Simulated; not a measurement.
## Te2Pd (P-3m1): electron–phonon coupling and resistivity

How good a conductor is Te2Pd (P-3m1) when only phonons scatter, and how much computing does the answer need?

Calculated with an electronic-structure code; DFT PBEsol, scalar-relativistic, plane waves, PAW.

**What experiment says.**

“Heat capacity evidence for conventional superconductivity in the Type-II Dirac semi-metal PdTe2” (2018, arxiv:1801.03288) reports for PdTe2, by electrical transport (modified Bridgman single crystal, RRR about 75): in-plane resistivity at 300 K (in ab-plane, zero field) 70 μΩ cm.

For PdTe2 (pristine single crystal), “Anomalous charge transport of superconducting CuxPdTe2 under high pressure” (2021, arxiv:2106.05613) gives, by relaxation calorimetry: Sommerfeld coefficient γ (electronic specific heat coefficient from linear fit of Cp/T vs T^2) 5.46 ± 0.07 mJ/(mol K²).

Most raw output is cut from this account.

## 1. The starting structure

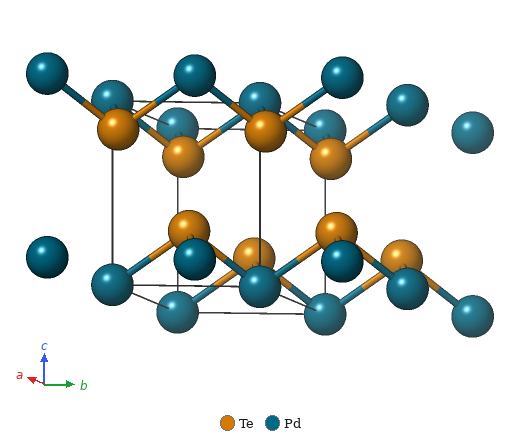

Start, viewed from a free direction; tellurium orange, palladium blue. 2×2×1 cells are drawn. Bonds to atoms that aren't drawn are left out. Some periodic images of atoms are drawn too.

## 2. A first look on a coarse mesh

A single point on a coarse mesh shows the starting pressure, whether the crystal is a metal and what a step costs.

Input file input.yaml:

```yaml
crystal:
  lattice:
    - [4.0365, 0.0, 0.0]
    - [-2.01825, 3.4957115424, 0.0]
    - [0.0, 0.0, 5.1262]
  atoms:
    - { symbol: Te, position: [0.3333333333, 0.6666666667, 0.25] }
    - { symbol: Te, position: [0.6666666667, 0.3333333333, 0.75] }
    - { symbol: Pd, position: [0.0, 0.0, 0.0] }
kpoints:
  mp_grid: { grid: [6, 6, 4] }
hamiltonian:
  xc: pbesol
scf:
  occupations: { method: gaussian, width: 0.1 }
output:
  forces: true
  stress: true
  eigenvalues: true
```

On the command line:

```sh
dft run input.yaml --threads 8 --pin off --max-ram 16384MiB --backend cpu --events-out ev --progress --plain --runs-dir out
```

Wall time 0.74 s (8 threads of Arm Neoverse V1, shared host); peak memory 0.42 GiB; 4 s of CPU time.

This step gave:

```
pressure          : 2.354 GPa
volume per atom   : 24.11 Å³
metallic on mesh  : yes
gap on the k-mesh : 0 eV
```

The start is at 2.4 GPa on this mesh and has no gap.

## 3. Rough relaxation

The start is far from rest, so a relaxation with loose thresholds does the first part.

input.yaml: that of step 2 with these lines changed.

```diff
@@ -19 +19,6 @@
   eigenvalues: true
+relax:
+  adjacent_minimum: "off"
+  f_tol: 0.05
+  max_steps: 80
+  cell: { stress_tol: 0.5 }
```

The job ended after 3 s (8 threads; peak memory 0.45 GiB; 18 s of CPU time).

Relaxation path:

```
step  energy less that of the first step (eV)  largest force component (eV/Å)  pressure (GPa)  volume (Å³)
   1                                   0.0000                          0.7258            2.35        72.33
   2                                   0.0345                          0.7361           -2.11        71.51
   3                                  -0.0484                          0.1519           -0.59        72.02
   4                                  -0.0517                          0.0344           -0.02        71.86
  5*                                  -0.0516                          0.0344           -0.02        71.86
```

Relaxation steps marked * repeat the geometry before them on a plane-wave basis chosen anew for their cell, so energy and pressure can jump there. Relaxation step 2 was tried and not accepted.

Forces are held to the 12 operations that the run works with; a distortion that breaks them can't arise in this run.

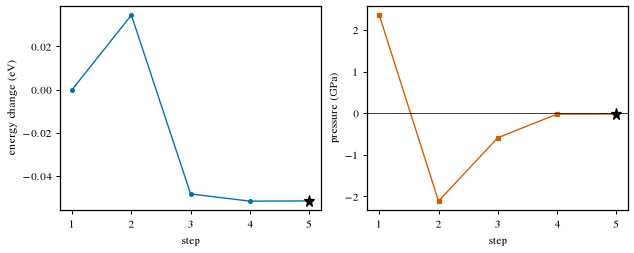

Energy and pressure along the relaxation. Stars mark steps on a basis chosen anew.

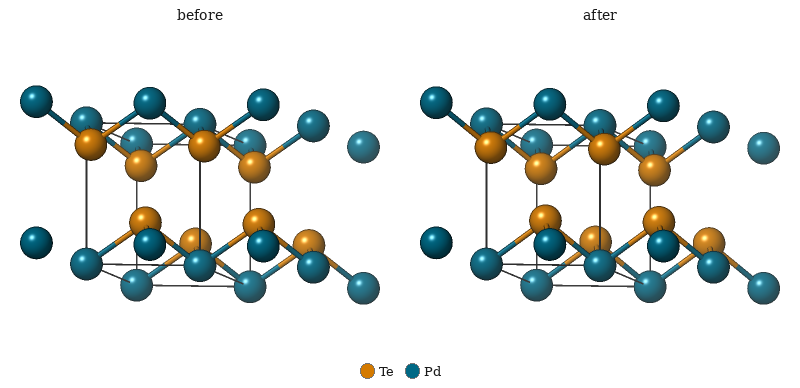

The structure before and after the relaxation, drawn at the same scale. Bonds to atoms that aren't drawn are left out.

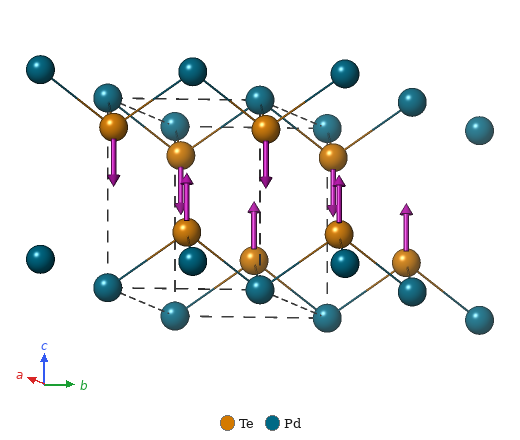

Displacements in the relaxation, exaggerated, measured against the changing cell; the longest in the cell stands for 0.08 Å. Bonds to atoms that aren't drawn are left out. 2×2×1 cells are drawn. Some periodic images of atoms are drawn too.

```
conventional cell, symmetrised  before  after  change
                         a (Å)   4.037  4.039  +0.1 %
                         b (Å)   4.037  4.039  +0.1 %
                         c (Å)   5.126  5.087  -0.8 %
              volume (Å³/atom)   24.11  23.95  -0.7 %
```

The atoms that moved most (Å, as changes of fractional coordinates times the final cell):

```
atom     dx     dy      dz  length
 Te1  0.000  0.000   0.081   0.081
 Te2  0.000  0.000  -0.081   0.081
```

The relaxed structure:

```cif
data_structure
_symmetry_space_group_name_H-M 'P 1'
_symmetry_Int_Tables_number 1
_cell_length_a 4.0387
_cell_length_b 4.0387
_cell_length_c 5.0869
_cell_angle_alpha 90.000
_cell_angle_beta 90.000
_cell_angle_gamma 120.000
_cell_volume 71.86
loop_
_atom_site_label
_atom_site_type_symbol
_atom_site_fract_x
_atom_site_fract_y
_atom_site_fract_z
_atom_site_occupancy
Te1 Te 0.33333 0.66667 0.26592 1
Te2 Te 0.66667 0.33333 0.73408 1
Pd3 Pd 0.00000 0.00000 0.00000 1
```

Numbers from this step:

| Item | Value |
| --- | --- |
| pressure | -0.02272 GPa |
| volume per atom | 23.95 Å³ |

The largest force is now 0.034 eV/Å and the largest stress component 0.082 GPa.

## 4. Relaxing cell and atoms

The structure is brought to rest under this functional.

Input file input.yaml:

```yaml
crystal:
  lattice:
    - [4.0386724073, 0.0, 0.0]
    - [-2.0193362036, 3.4975929023, 0.0]
    - [0.0, 0.0, 5.0869261344]
  atoms:
    - { symbol: Te, position: [0.3333333333, 0.6666666667, 0.2659233645] }
    - { symbol: Te, position: [0.6666666667, 0.3333333333, 0.7340766355] }
    - { symbol: Pd, position: [0.0, 0.0, 0.0] }
kpoints:
  mp_grid: { grid: [9, 9, 6] }
hamiltonian:
  xc: pbesol
scf:
  occupations: { method: gaussian, width: 0.1 }
output:
  forces: true
  stress: true
  eigenvalues: true
  write_density: true
  write_potential: true
  elf: true
  volumetric_format: npy
relax:
  adjacent_minimum: "off"
  f_tol: 0.005
  max_steps: 80
  cell: { stress_tol: 0.05 }
```

Wall time 7.3 s (8 threads); peak memory 0.53 GiB; 52 s of CPU time.

Step by step:

```
step  energy less that of the first step (eV)  largest force component (eV/Å)  pressure (GPa)  volume (Å³)
   1                                   0.0000                          0.0179           -0.04        71.86
   2                                  -0.0001                          0.0545            0.04        71.91
   3                                  -0.0004                          0.0091            0.12        71.63
   4                                  -0.0004                          0.0084           -0.05        71.82
   5                                  -0.0004                          0.0001            0.00        71.80
   6                                  -0.0004                          0.0001            0.00        71.80
```

The log counts 1 steps on a newly chosen plane-wave basis, not all of them marked here; energy and pressure can jump at such steps.

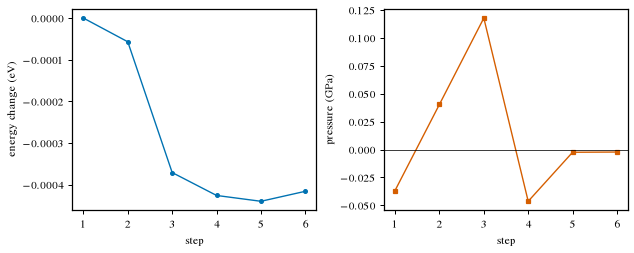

Energy and pressure along the relaxation.

```
conventional cell, symmetrised  before  after  change
                         a (Å)   4.039  4.047  +0.2 %
                         b (Å)   4.039  4.047  +0.2 %
                         c (Å)   5.087  5.061  -0.5 %
              volume (Å³/atom)   23.95  23.93  -0.1 %
```

Final coordinates:

```xyz
3
Lattice="4.0472 0.0000 0.0000 -2.0236 3.5050 0.0000 0.0000 0.0000 5.0614" Properties=species:S:1:pos:R:3 pbc="T T T"
Te    0.0000    2.3366    1.3443
Te    2.0236    1.1683    3.7171
Pd    0.0000    0.0000    0.0000
```

This step gave:

```yaml
pressure: -0.002240 GPa
volume_per_atom: 23.93 Å³
```

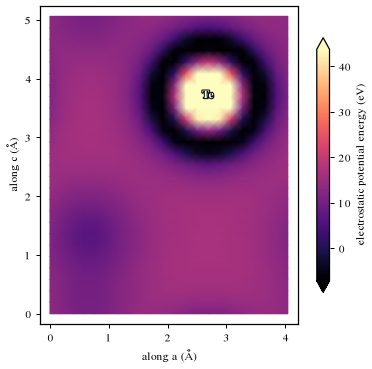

Electrostatic potential energy in the ac plane at fractional y = 0.333, with atoms of Te within 0.2 Å of it. With pseudopotentials it is smooth inside the atoms' cores, unlike the true potential.

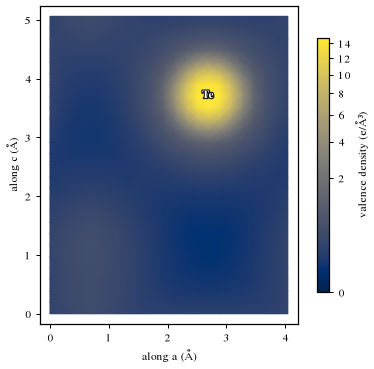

Valence density in the ac plane at fractional y = 0.333, with atoms of Te within 0.2 Å of it. It is the smooth field of the valence electrons, not physical close to the nuclei. The colour scale is stretched toward low values.

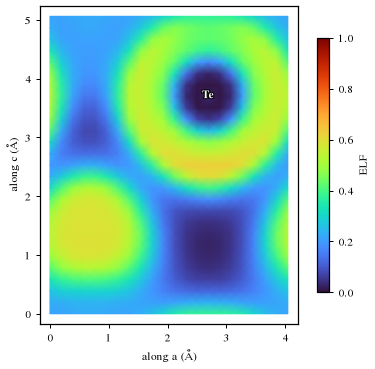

ELF in the ac plane at fractional y = 0.333, with atoms of Te within 0.2 Å of it. It is the smooth field of the valence electrons, not physical close to the nuclei.

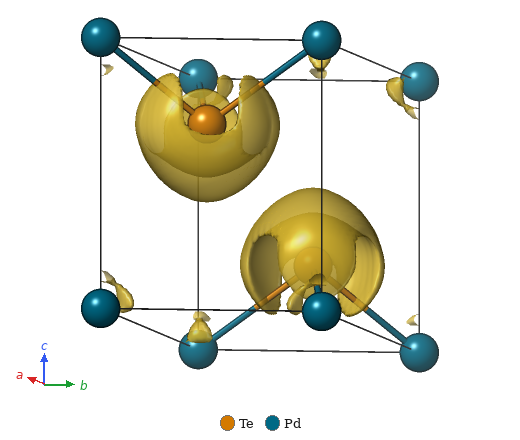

Surface of ELF = 0.55. Bonds to atoms that aren't drawn are left out.

The largest force is now 1.2e-4 eV/Å and the largest stress component 0.0031 GPa.

## 5. Relaxing tightly for phonons

Phonons are second derivatives about the minimum, so the remaining forces must be small: the thresholds are tightened.

Input file input.yaml:

```yaml
crystal:
  lattice:
    - [4.0471834482, 0.0, 0.0]
    - [-2.0235917241, 3.50496368, 0.0]
    - [0.0, 0.0, 5.0613973576]
  atoms:
    - { symbol: Te, position: [0.3333333333, 0.6666666667, 0.2656066044] }
    - { symbol: Te, position: [0.6666666667, 0.3333333333, 0.7343933956] }
    - { symbol: Pd, position: [0.0, 0.0, 0.0] }
kpoints:
  mp_grid: { grid: [9, 9, 6] }
hamiltonian:
  xc: pbesol
scf:
  occupations: { method: methfessel_paxton, width: 0.2 }
output:
  forces: true
  stress: true
  eigenvalues: true
relax:
  adjacent_minimum: "off"
  f_tol: 0.001
  max_steps: 60
  cell: { stress_tol: 0.01 }
```

The job ended after 5.6 s (8 threads; peak memory 0.52 GiB; 39 s of CPU time).

Little changed from the start: no atom moved by 0.005 Å and no cell edge by 0.1 %.

This step gave:

```yaml
pressure: 0.003008 GPa
volume_per_atom: 23.92 Å³
```

The largest force is now 7.6e-4 eV/Å and the largest stress component 0.0033 GPa, small enough for phonons.

## 6. Phonons by linear response: q 2×2×2, k 4×4×4

Before any scattering is computed, the phonons show whether the structure is a minimum.

Input file input.yaml:

```yaml
crystal:
  lattice:
    - [4.047406115, 0.0, 0.0]
    - [-2.0237030575, 3.505156515, 0.0]
    - [0.0, 0.0, 5.0591199262]
  atoms:
    - { symbol: Te, position: [0.3333333333, 0.6666666667, 0.2656486434] }
    - { symbol: Te, position: [0.6666666667, 0.3333333333, 0.7343513566] }
    - { symbol: Pd, position: [0.0, 0.0, 0.0] }
kpoints:
  mp_grid: { grid: [4, 4, 4] }
hamiltonian:
  xc: pbesol
scf:
  occupations: { method: methfessel_paxton, width: 0.2 }
output:
  eigenvalues: true
phonons:
  method: dfpt
  qmesh: [2, 2, 2]
  temperatures: { t_max: 1000, t_step: 50 }
  qpath:
    path:
      - [[0.0, 0.0, 0.0], [0.5, 0.0, 0.0], [0.33333333, 0.33333333, 0.0], [0.0, 0.0, 0.0], [0.0, 0.0, 0.5], [0.5, 0.0, 0.5], [0.33333333, 0.33333333, 0.5], [0.0, 0.0, 0.5]]
      - [[0.5, 0.0, 0.5], [0.5, 0.0, 0.0]]
      - [[0.33333333, 0.33333333, 0.5], [0.33333333, 0.33333333, 0.0]]
    npoints: 10
```

It took 21 s on 8 threads; peak memory 0.65 GiB; 2.4 min of CPU time.

This step gave:

```yaml
zero_point_energy: 0.06577 eV/cell
share_of_imaginary_modes_in_the_plain_interpolation_between_solved_wavevectors: 0.0023
highest_frequency_solved_or_plainly_interpolated: 188.8 cm⁻¹
```

Solved on the 2×2×2 mesh alone; all other wavevectors are interpolated. The phonon branches at the labelled points (cm⁻¹):

```
    point  branch 1  branch 2  branch 3  branch 4  branch 5  branch 6  branch 7  branch 8  branch 9
        Γ         0         0         0        68        68       118       174       189       189
        M        60        84        91       103       104       133       167       177       180
        K        84        96        96       102       102       126       164       178       178
        Γ         0         0         0        68        68       118       174       189       189
        A        44        44        74       109       109       135       181       188       188
        L        57        60        72        94       122       136       169       177       184
        H        65        90        90       102       102       128       166       177       177
        A        44        44        74       109       109       135       181       188       188
jump to L        57        60        72        94       122       136       169       177       184
        M        60        84        91       103       104       133       167       177       180
jump to H        65        90        90       102       102       128       166       177       177
        K        84        96        96       102       102       126       164       178       178
```

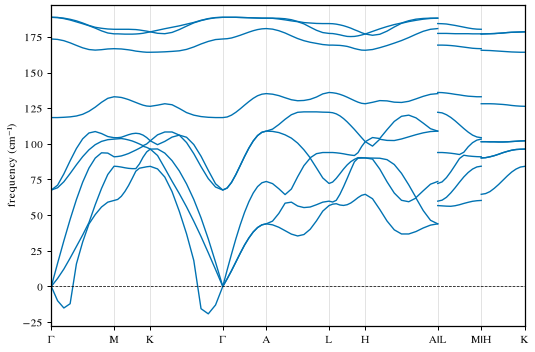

Phonon branches along the path.

Lowest modes at the softest wavevector of the mesh. The modes at q = (0.000, 0.000, 0.500) (shares of kinetic energy by element, %):

```
mode  frequency (cm⁻¹)  Te %  Pd %
   1              43.9    70    30
   2              43.9    70    30
   3              73.6    70    30
   4             108.9   100     0
   5             108.9   100     0
   6             135.2   100     0
```

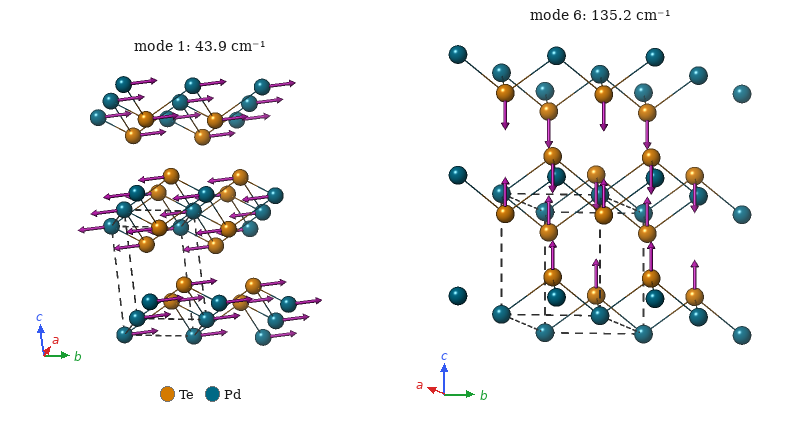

Displacement patterns of modes 1 and 6 at q = (0.000, 0.000, 0.500); arrows are exaggerated. Bonds to atoms that aren't drawn are left out. 2×2×2 cells are drawn. Some periodic images of atoms are drawn too.

Among the solved wavevectors the lowest mode, translations apart, is 43.9 cm⁻¹, so these are real on this k mesh.

## 7. Resistivity: q 2×2×2, k 4×4×4, scattering 8×8×8

A first run on coarse meshes.

input.yaml: that of step 6 with these lines changed.

```diff
@@ -27 +27,6 @@
     npoints: 10
+  electrical_resistivity:
+    mesh: [8, 8, 8]
+    temperatures: [20.0, 50.0, 80.0, 100.0, 150.0, 200.0, 273.0, 300.0, 400.0, 500.0, 600.0, 800.0]
+  superconductivity: { mesh: [8, 8, 8], eliashberg_equations: false }
+  electron_occupations: "off"
```

It took 27 s on 8 threads; peak memory 0.66 GiB.

The run ended with an error.

The program's message: “electrical resistivity: the mode of lowest frequency at the wavevector [0.0000, 0.1250, 0.0000] is imaginary, -14.96 cm⁻¹ (written negative): every mode at the wavevectors of the force constants' own …”

The run stops because a mode is imaginary on the scattering mesh, where no scattering rate is defined; denser k meshes, other smearings and, between solved wavevectors, finer q meshes show whether the instability is real.

## 8. Coupling and resistivity: q 3×3×2, k 6×6×4, scattering 12×12×8

The next rung changes the q mesh, which sets the reach of the force constants and couplings; the k mesh of the density and its response; the scattering mesh, which samples the Fermi surface.

input.yaml, the sections that differ from step 7:

```yaml
kpoints:
  mp_grid: { grid: [6, 6, 4] }
phonons:
  method: dfpt
  qmesh: [3, 3, 2]
  temperatures: { t_max: 1000, t_step: 50 }
  qpath:
    path:
      - [[0.0, 0.0, 0.0], [0.5, 0.0, 0.0], [0.33333333, 0.33333333, 0.0], [0.0, 0.0, 0.0], [0.0, 0.0, 0.5], [0.5, 0.0, 0.5], [0.33333333, 0.33333333, 0.5], [0.0, 0.0, 0.5]]
      - [[0.5, 0.0, 0.5], [0.5, 0.0, 0.0]]
      - [[0.33333333, 0.33333333, 0.5], [0.33333333, 0.33333333, 0.0]]
    npoints: 10
  electrical_resistivity:
    mesh: [12, 12, 8]
    temperatures: [20.0, 50.0, 80.0, 100.0, 150.0, 200.0, 273.0, 300.0, 400.0, 500.0, 600.0, 800.0]
  superconductivity: { mesh: [12, 12, 8] }
# crystal, hamiltonian, scf, output: as in step 7
```

Run time: 9.1 min. Hardware: 8 threads; peak memory 4.9 GiB.

This step gave:

* zero point energy: 0.06584 eV/cell
* share of imaginary modes in the plain interpolation between solved wavevectors: 0
* highest frequency, solved or plainly interpolated: 186.4 cm⁻¹
* Debye temperature (second moment): 236 K
* resistivity at 300 K: 16.76 μΩ cm, mean of the axes
* coupling constant λ: 0.4465
* density of states at the Fermi level: 0.6879 states/eV a spin and cell
* log mean phonon energy ħω_log: 10.85 meV
* transport coupling constant λ_tr: 0.4639, 0.4639, 0.4712 (xx, yy, zz)
* Drude plasma energy: 5.749, 5.749, 5.65 eV (xx, yy, zz)
* resistivity times mean free path: 13.27, 13.27, 12.71 × 10⁻¹⁶ Ω m² (xx, yy, zz)
* second-moment phonon energy ħω₂: 12.56 meV

The Eliashberg function α²F has structure finer than the step of the table below, so its rows give means over 2 meV, whole bins alone (the curve runs from 0.09 to 22.9 meV). Peaks (meV: height): α²F 11.2: 0.395, 12.3: 0.394, 13.4: 0.259, 16.6: 0.439, 20.5: 0.556, 21.8: 0.313, 22.5: 0.417; α²F tr 11.2: 0.425, 12.3: 0.414, 13.4: 0.284, 16.6: 0.502, 20.5: 0.608, 21.8: 0.340, 22.5: 0.451.

Eliashberg function α²F against phonon energy; means over each step:

```
phonon energy (meV)      α²F   α²F tr
                  2  0.00213  0.00188
                  4   0.0115   0.0116
                  6   0.0535   0.0543
                  8    0.143    0.142
                 10    0.237    0.241
                 12    0.336    0.361
                 14    0.134    0.142
                 16    0.105    0.119
                 18   0.0218   0.0229
                 20   0.0913   0.0983
```

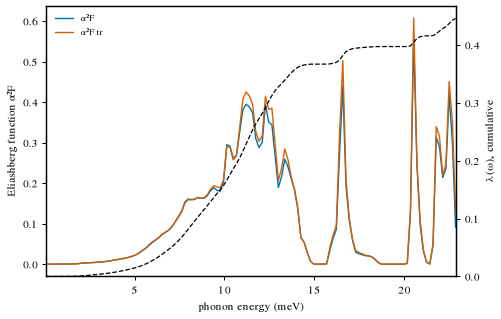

Eliashberg function α²F, plotted against phonon energy. The dashed line is the running λ.

Resistivity, by row:

```
T (K)  ρ_xx (μΩ cm)     ρ_yy     ρ_zz  ρ by Ziman's lowest order, mean  ρ by relaxation times, mean  within 2 % of the coarser mesh
   20       0.08635  0.08635  0.08492                           0.1371                      0.09044                              no
   50         1.396    1.396    1.433                             1.65                        1.388                              no
   80         3.332    3.332    3.477                            3.663                        3.282                              no
  100         4.627    4.627    4.849                            5.009                        4.551                              no
  150         7.726    7.726    8.133                            8.267                        7.592                              no
  200         10.69    10.69    11.27                            11.42                         10.5                              no
  273         14.91    14.91    15.74                            15.96                        14.65                              no
  300         16.45    16.45    17.38                            17.63                        16.16                              no
  400         22.15    22.15     23.4                            23.81                        21.75                              no
  500          27.8     27.8    29.38                            29.99                        27.29                              no
  600         33.39    33.39    35.29                            36.16                        32.77                              no
  800         44.46    44.46    47.01                            48.38                         43.6                              no
```

The run reports squared frequencies that differ by up to 36 % between the solve mesh and the fine mesh. Some states were left unconverged by the eigensolver. By its own test the run is not converged in the mesh. λ = 0.447 and 16.8 μΩ cm at 300 K. The run's own test puts 65 % between its two finest meshes on the component of the resistivity at 300 K that moves most, so it is not converged. By the run's own test λ moves by 1554 % between its two finest scattering meshes.

(Continued in part 2 of 2.)

[Logs are printed without paths, hosts, clocks, repeated set-up lines and the standing remarks that a program may print on its own settings, such as how far it seeks lower states.]

[Hosts, paths, dates, database ids (printed as entryN), source tags and the programs' standing remarks are cut or masked in the printed files.]
